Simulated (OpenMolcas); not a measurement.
# Multiconfigurational calculation for Ir⁶⁺

System: Ir⁶⁺.
Method: state-averaged SS-CASPT2, IPEA shift 0.75, sigma1 shift 0.1 hartree, closed shells 5s 5p correlated, active space 3 electrons in the shell 5d, basis ANO-R3, X2C scalar Hamiltonian, spin-orbit coupling by RASSI with atomic mean-field integrals (OpenMolcas).

**Summary**

| quantity | value |
| --- | --- |
| outcome | converged; degenerate states are split by up to 461 cm⁻¹ |
| lowest level | 5d³ ⁴F₃/₂ |
| first excited level | 5d³ ⁴F₅/₂, 7,894 cm⁻¹ |
| energy of the lowest spin-free term | −17816.29742 hartree |
| energy of the lowest spin-orbit level | −17816.37181 hartree |
| CASPT2 correlation energy | −0.2759 hartree |
| largest spread among components of a term | 461.0 cm⁻¹ |
| lowest reference weight | 0.961 |
| hardware | 1 thread of Arm Neoverse V2, 24 GiB of memory available, shared host |
| wall time | 29 s |

**Remarks**

The components of ²H, which symmetry makes degenerate, are split by 461 cm⁻¹ in CASPT2, and those of 3 more by over 50 cm⁻¹. This is an artefact; the levels of such states rest on averages and are uncertain by about as much. Limits: only configurations of the active space are included.

**Input**
```
&GATEWAY
Coord
1

Ir 0.0 0.0 0.0
Basis=ANO-R3
Group=XYZ
NoMove
AngMom=0.0 0.0 0.0
AMFI
&SEWARD
&RASSCF
FileOrb=start.orb
Symmetry=1
Spin=4
nActEl=3 0 0
Inactive=15 19
Ras2=5 0
CIRoot=10 10 1
SDav=10
CIMx=300
Iter=120 100
PrWF=0.3
OrbListing=Nothing
MaxOrb=0
Atom
>>> COPY $Project.JobIph JOB001
&RASSCF
FileOrb=start.orb
Symmetry=1
Spin=2
nActEl=3 0 0
Inactive=15 19
Ras2=5 0
CIRoot=40 40 1
SDav=40
CIMx=300
Iter=120 100
PrWF=0.3
OrbListing=Nothing
MaxOrb=0
Atom
>>> COPY $Project.JobIph JOB002
&RASSI
NrOfJobIphs=2 10 40
1 2 3 4 5 6 7 8 9 10
1 2 3 4 5 6 7 8 9 10 11 12 13 14 15 16 17 18 19 20 21 22 23 24 25 26 27
28 29 30 31 32 33 34 35 36 37 38 39 40
IphNames
JOB001
JOB002
EJob
SpinOrbit
DIPRint=1.0
SOCoupling=1000.0
Subsets=2
MEES
Property=10
'ANGMOM' 1 'ANGMOM' 2 'ANGMOM' 3 'MLTPL  1' 1 'MLTPL  1' 2 'MLTPL  1' 3
'AMFI' 1 'AMFI' 2 'AMFI' 3 'MLTPL  2' 6
SOProperty=3
'ANGMOM' 1 'ANGMOM' 2 'ANGMOM' 3
>>> COPY JOB001 $Project.JobIph
&CASPT2
Multistate=10 1 2 3 4 5 6 7 8 9 10
NoMult
Frozen=14 16
IPEA=0.75
Sig1=0.1
MaxIter=60
WThr=0.0 0.3 0.05
PrWF=0.5
NoMix
>>> COPY JOB002 $Project.JobIph
&CASPT2
Multistate=40 1 2 3 4 5 6 7 8 9 10 11 12 13 14 15 16 17 18 19 20 21 22
23 24 25 26 27 28 29 30 31 32 33 34 35 36 37 38 39 40
NoMult
Frozen=14 16
IPEA=0.75
Sig1=0.1
MaxIter=60
WThr=0.0 0.3 0.05
PrWF=0.5
NoMix
```

The file start.orb holds starting orbitals from an earlier step. A driver script formed the levels outside the program, from RASSI's spin-orbit matrix and the CASPT2 energies (for multi-state variants, the effective Hamiltonian), averaged over the components of each term or state. The log and the time are those of the CASPT2 step.

Launched with:
```bash
OMP_NUM_THREADS=1 MOLCAS_MEM=2252 MOLCAS_PROJECT=a pymolcas a.inp > a.log  # once for each step of the input, in one work folder
```

**Output (extracts)**
```
--- CASPT2 ---
Orbital specifications:
      -----------------------

      Symmetry species                           1   2
                                                ag  au
      Frozen orbitals                           14  16
      Inactive orbitals                          1   3
      Active orbitals                            5   0
      Secondary orbitals                        37  52
      Deleted orbitals                           0   0
      Number of basis functions                 57  71
Type of calculation                        SS-CASPT2
      Fock operator                              state-specific
      IPEA shift                                 0.75
      Real shift                                 0.00
      Imaginary shift                            0.00
      Sigma^1 regularizer                        0.10
      The input orbitals will be transformed to quasi-canonical
Reference energy:      -17816.0215204940
      E2 (Non-variational):      -0.2758641247
      Shift correction:           0.0000000159
      E2 (Variational):          -0.2758641088
      Total energy:          -17816.2973846028
      Residual norm:              0.0000003339
      Reference weight:           0.96772
      Contributions to the CASPT2 correlation energy
      Active & Virtual Only:         -0.0148419453
      One Inactive Excited:          -0.1247754345
      Two Inactive Excited:          -0.1362467450
Reference energy:      -17816.0215204940
      E2 (Non-variational):      -0.2758983143
      Shift correction:           0.0000000247
      E2 (Variational):          -0.2758982896
      Total energy:          -17816.2974187836
      Residual norm:              0.0000004416
      Reference weight:           0.96766
      Contributions to the CASPT2 correlation energy
      Active & Virtual Only:         -0.0152815726
      One Inactive Excited:          -0.1244298386
      Two Inactive Excited:          -0.1361869031
::    CASPT2 Root  1     Total energy: -17816.29738460
::    CASPT2 Root  2     Total energy: -17816.29741878
::    CASPT2 Root  3     Total energy: -17816.29751354
::    CASPT2 Root  4     Total energy: -17816.29735074
::    CASPT2 Root  5     Total energy: -17816.29745431
::    CASPT2 Root  6     Total energy: -17816.29739329
::    CASPT2 Root  7     Total energy: -17816.29743853
::    CASPT2 Root  8     Total energy: -17816.23872187
::    CASPT2 Root  9     Total energy: -17816.23872184
::    CASPT2 Root 10     Total energy: -17816.23872190
--- CASPT2 ---
Orbital specifications:
      -----------------------

      Symmetry species                           1   2
                                                ag  au
      Frozen orbitals                           14  16
      Inactive orbitals                          1   3
      Active orbitals                            5   0
      Secondary orbitals                        37  52
      Deleted orbitals                           0   0
      Number of basis functions                 57  71
Type of calculation                        SS-CASPT2
      Fock operator                              state-specific
      IPEA shift                                 0.75
      Real shift                                 0.00
      Imaginary shift                            0.00
      Sigma^1 regularizer                        0.10
      The input orbitals will be transformed to quasi-canonical
Reference energy:      -17815.9472216617
      E2 (Non-variational):      -0.2859520267
      Shift correction:          -0.0000001252
      E2 (Variational):          -0.2859521519
      Total energy:          -17816.2331738136
      Residual norm:              0.0000003784
      Reference weight:           0.96498
      Contributions to the CASPT2 correlation energy
      Active & Virtual Only:         -0.0241734309
      One Inactive Excited:          -0.1248046334
      Two Inactive Excited:          -0.1369739624
Reference energy:      -17815.9472216617
      E2 (Non-variational):      -0.2860607683
      Shift correction:          -0.0000001548
      E2 (Variational):          -0.2860609231
      Total energy:          -17816.2332825848
      Residual norm:              0.0000003824
      Reference weight:           0.96490
      Contributions to the CASPT2 correlation energy
      Active & Virtual Only:         -0.0242626888
      One Inactive Excited:          -0.1248342291
      Two Inactive Excited:          -0.1369638504
::    CASPT2 Root  1     Total energy: -17816.23317381
::    CASPT2 Root  2     Total energy: -17816.23328258
::    CASPT2 Root  3     Total energy: -17816.23286555
::    CASPT2 Root  4     Total energy: -17816.23308257
::    CASPT2 Root  5     Total energy: -17816.23331200
::    CASPT2 Root  6     Total energy: -17816.23339613
::    CASPT2 Root  7     Total energy: -17816.23332376
::    CASPT2 Root  8     Total energy: -17816.23294057
::    CASPT2 Root  9     Total energy: -17816.23330520
::    CASPT2 Root 10     Total energy: -17816.21464145
::    CASPT2 Root 11     Total energy: -17816.21310993
::    CASPT2 Root 12     Total energy: -17816.21283210
::    CASPT2 Root 13     Total energy: -17816.21277523
::    CASPT2 Root 14     Total energy: -17816.21366255
::    CASPT2 Root 15     Total energy: -17816.21442200
::    CASPT2 Root 16     Total energy: -17816.21346693
::    CASPT2 Root 17     Total energy: -17816.21425329
::    CASPT2 Root 18     Total energy: -17816.21454669
::    CASPT2 Root 19     Total energy: -17816.21290624
::    CASPT2 Root 20     Total energy: -17816.21236527
::    CASPT2 Root 21     Total energy: -17816.21287165
::    CASPT2 Root 22     Total energy: -17816.21371479
::    CASPT2 Root 23     Total energy: -17816.21453786
::    CASPT2 Root 24     Total energy: -17816.20633631
::    CASPT2 Root 25     Total energy: -17816.20610984
::    CASPT2 Root 26     Total energy: -17816.20616071
::    CASPT2 Root 27     Total energy: -17816.20618504
::    CASPT2 Root 28     Total energy: -17816.20616043
::    CASPT2 Root 29     Total energy: -17816.15661098
::    CASPT2 Root 30     Total energy: -17816.15654076
```

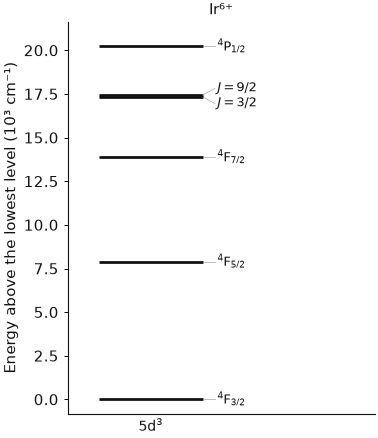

**Figure 1.** Level diagram of Ir VII (Ir⁶⁺). The lowest level is 5d³ ⁴F₃/₂. The first excited level, 5d³ ⁴F₅/₂, lies at 7,890 cm⁻¹. All levels drawn have even parity, so no electric dipole line joins them. The leading LS term holds 71 % of a level on average, 81 % of the ground level. The ground level has g = 0.497. Spin-orbit coupling puts the ground level 16,300 cm⁻¹ below the lowest spin-free term.

| Configuration | Level | E (cm⁻¹) |
| --- | --- | --- |
| 5d³ | ⁴F₃/₂ | 0 |
| 5d³ | ⁴F₅/₂ | 7,894 |
| 5d³ | ⁴F₇/₂ | 13,880 |
| 5d³ | J = 3/2 (even, mixed) | 17,340 |
| 5d³ | J = 9/2 (even, mixed) | 17,440 |
| 5d³ | ⁴P₁/₂ | 20,230 |
